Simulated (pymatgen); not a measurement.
# X-ray powder lines of InAgP₂S₆

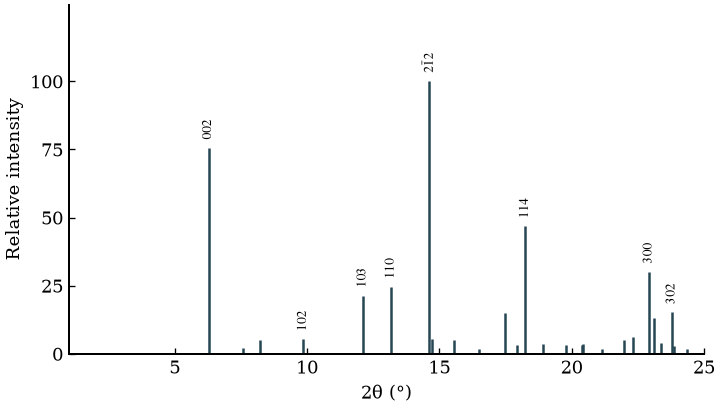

InAgP₂S₆ (space group P3̄1c, No. 163), a = 6.182 Å and c = 12.957 Å. What is shown is a simulation from the crystal structure: Mo Kα₁ radiation (0.7093 Å), from 1° to 25°, kinematic theory, B factors of 0.2 to 0.5 Å². Lines under 0.5 % of the strongest are left out.

The highest line, (21̄2), stands at 2θ = 14.61° (d = 2.790 Å). The next strongest, (002) at 6.28°, reaches 75 % of it. The lines (002) and (006) are orders of reflection by the same planes, stacked along the long c axis. The first line, (002) at 6.28°, comes from the widest-spaced planes that reflect noticeably, 6.479 Å apart.

The run (pymatgen, X-ray powder pattern, InAgP2S6) took 2 s on 1 thread of Arm Neoverse N1, shared host.
